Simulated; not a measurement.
# Reflectivity of MgB₂

MgB₂ in the hexagonal space group P6/mmm, a = 3.085 Å and c = 3.523 Å. The program computed the response with PBE, from independent transitions between the bands, on a mesh of 15 × 15 × 10 k-points. The carriers enter as a Drude term with a damping of 0.03 eV, which is set by hand. The field points along the optic axis.

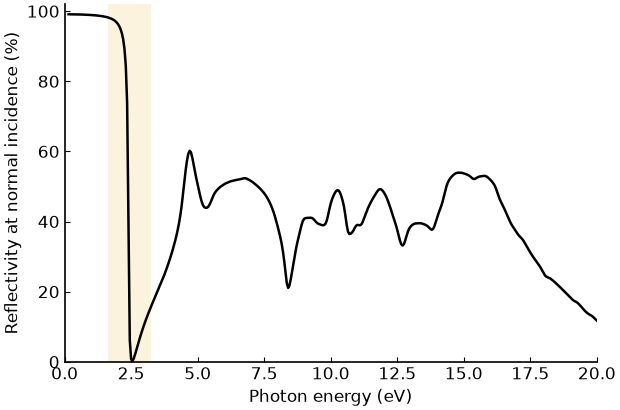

At 0.5 eV the metal reflects 99 % of the light. Within the visible range (shaded) the value runs between 0 and 98 %. Reflectivity falls under one half at 2.4 eV. The carriers alone would have a plasma energy of 6.8 eV; transitions between bands shape the curve as well.

Local fields are left out.

Run time: 52 s on 4 threads of Arm Neoverse V1, shared host (SCF and optical response, PBE, MgB2, 3 atoms, k-mesh 11×11×8, cutoff 420 eV, dense mesh 15×15×10).
